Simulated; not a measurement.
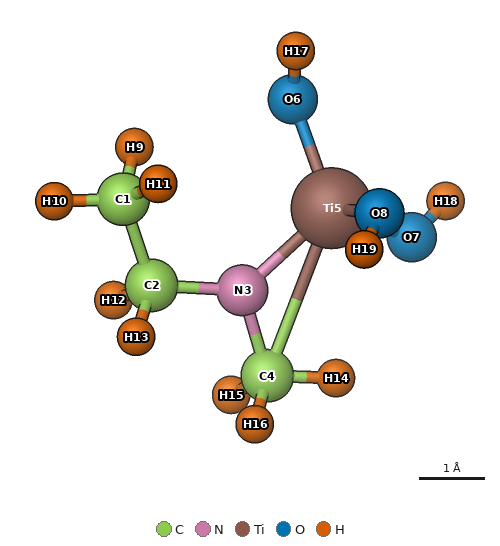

*The input geometry (ball-and-stick view, seen at a tilt; atoms are numbered from 1 in the order of the input). Sticks mark near contacts.*

Bond lengths as drawn: C–C 1.51 Å, C–H 1.09 to 1.10 Å, C–N 1.44 to 1.45 Å, C–Ti 2.83 Å, H–O 0.96 Å, N–Ti 1.88 Å and O–Ti 1.81 to 1.82 Å.

# Run report: C3H11NO3Ti, single-point calculation

The run: single-point calculation of C3H11NO3Ti. Method and program: RKS PBE0-D4/def2-TZVPP.

The geometry comes from this level: PBE0-D4/def2-TZVP.

The input
```yaml
crystal:
  periodic: [false, false, false]
  atoms:
    - {symbol: C, position_ang: [-2.157958, 0.435512, 0.114371]}
    - {symbol: C, position_ang: [-1.317793, -0.452603, -0.777959]}
    - {symbol: N, position_ang: [0.098656, -0.403131, -0.500694]}
    - {symbol: C, position_ang: [0.844511, -1.339755, -1.313603]}
    - {symbol: Ti, position_ang: [1.105458, 0.605293, 0.725831]}
    - {symbol: O, position_ang: [0.347270, 2.204804, 1.085802]}
    - {symbol: O, position_ang: [2.771885, 0.798717, 0.032643]}
    - {symbol: O, position_ang: [1.198847, -0.314711, 2.290146]}
    - {symbol: H, position_ang: [-1.883672, 1.485017, 0.001934]}
    - {symbol: H, position_ang: [-3.213946, 0.323768, -0.139875]}
    - {symbol: H, position_ang: [-2.036602, 0.164989, 1.167338]}
    - {symbol: H, position_ang: [-1.491510, -0.181029, -1.831267]}
    - {symbol: H, position_ang: [-1.658945, -1.495530, -0.677635]}
    - {symbol: H, position_ang: [1.914153, -1.280699, -1.101460]}
    - {symbol: H, position_ang: [0.709114, -1.130568, -2.383922]}
    - {symbol: H, position_ang: [0.515448, -2.372646, -1.131436]}
    - {symbol: H, position_ang: [0.042075, 2.553881, 1.923650]}
    - {symbol: H, position_ang: [3.359183, 1.554323, 0.056509]}
    - {symbol: H, position_ang: [0.811828, -1.160133, 2.516126]}
basis:
  gaussian: {orbitals: def2-TZVPP}
hamiltonian: {xc: pbe0, dispersion: d4}
output: {orbitals: {seedname: orbitals}}
```

Hardware: 4 CPU threads and a GPU, shared host.

Launch command:
```bash
dft run in.yaml --threads 4 --pin off --events-out ev --progress --plain --max-ram 66560MiB --backend cuda --devices 0, --max-vram 37GiB
```

The program's output
```
Functional definition: PBE0
  name "PBE0"
  cite "Adamo & Barone, J. Chem. Phys. 110, 6158 (1999) doi:10.1063/1.478522"
  cite "Perdew, Burke & Ernzerhof, Phys. Rev. Lett. 77, 3865 (1996) doi:10.1103/PhysRevLett.77.3865"
  parent pbe
  parameter a = 0.25
  parameter kappa = 0.804
  parameter beta = 0.06672455060314922
  exchange = (1 - a)*pbe_x(kappa = kappa, mu = beta*pi^2/3) + a*exact_x
  correlation = pbe_c(beta = beta)
2309 factors; their error is unknown
mean field evaluation 1: about -34003.3612 eV, gradient 1.2e2 eV
mean field evaluation 2: about -33754.2476 eV, gradient 4.5e2 eV
mean field evaluation 4: about -34026.2019 eV, gradient 3.8e1 eV
mean field evaluation 8: about -34028.8693 eV, gradient 1.7e-1 eV
mean field evaluation 16: about -34028.9949 eV, gradient 1.6e-3 eV
mean field -34028.99487634 eV, -1250.5424960242 hartree, gradient 4.3e-5 eV, S^2 0.000000; 0 other end points of the search recorded, 0 dependent functions left out
reference -34028.99492434 eV, -1250.5424977885 hartree; 41, 41 occupied and 394, 394 virtual orbitals, 2309 factors
Total energy: -34029.41245227 eV, -1250.5578416569 hartree
```

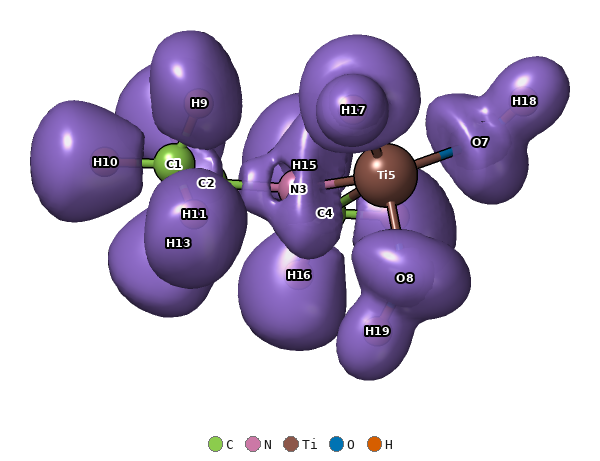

*Isosurface of the electron localisation function at 0.75 (purple), seen from the side. Core shells and regions of very low density are left out.*

C–C (1.51 Å): the ELF peaks at about 0.95 between the atoms, which marks localised, shared-pair bonding.

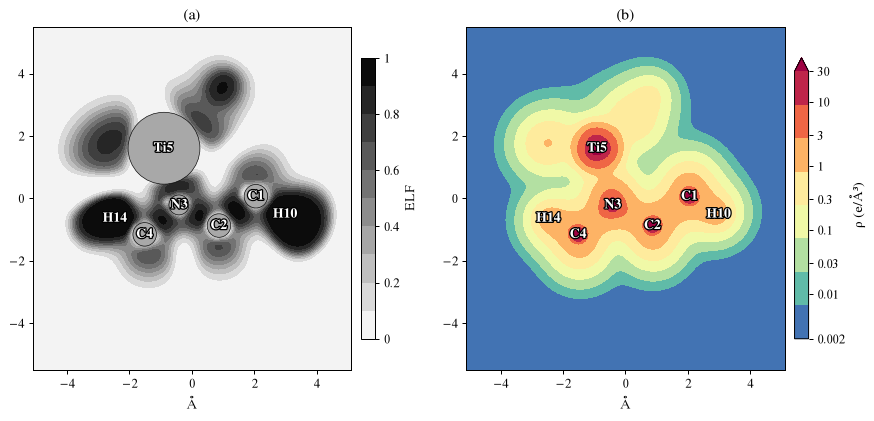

*(a) electron localisation function; (b) total electron density on the plane of atoms Ti5, C4 and H14. Grey discs, where drawn, cover atomic cores.*

C–Ti (2.83 Å): ρ is about 0.5 e/Å³ halfway; the ELF is about 0.50 at the midpoint.

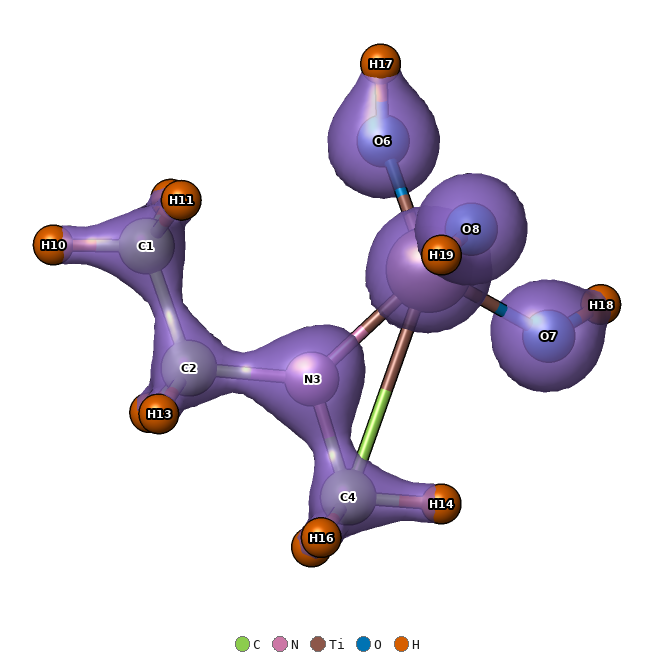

*Isosurface of the total electron density at 1.5 e/Å³ (purple), seen face on.*

At this value the surface falls into five separate pieces. It is pinched off along the Ti–O (1.81 Å) and Ti–N (1.88 Å) contacts. On the grid the lowest density along these lines, outside the cores, is 1.9 e/Å³ (C–N, 1.44 Å), 1.7 e/Å³ (C–C, 1.51 Å), 1 e/Å³ (Ti–O, 1.81 Å) and 0.96 e/Å³ (Ti–N, 1.88 Å).

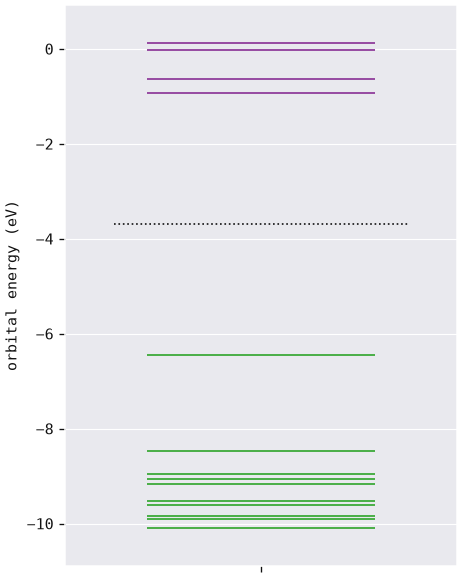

*Orbital energies near the frontier; the dotted line parts filled from empty levels, and levels within 0.02 eV of each other stand side by side.*

Highest filled −6.45 eV, lowest empty −0.94 eV, 5.51 eV apart.

Summary

```json
{"quantity": "outcome", "value": "converged"}
{"quantity": "total energy", "value": "−34029.4125 eV"}
{"quantity": "mean-field energy", "value": "−34028.9949 eV"}
{"quantity": "dispersion energy", "value": "−0.4175 eV"}
{"quantity": "SCF solution under orbital rotations", "value": "stable"}
{"quantity": "HOMO", "value": "−6.45 eV"}
{"quantity": "LUMO", "value": "−0.94 eV"}
{"quantity": "wall time", "value": "4.9 s (CPU time 4.4 s)"}
{"quantity": "peak memory", "value": "0.94 GiB"}
```

Hardware used: one NVIDIA H100 GPU, with 4 threads of AMD EPYC 7R13. The machine and GPU were shared, and the program was a development build.
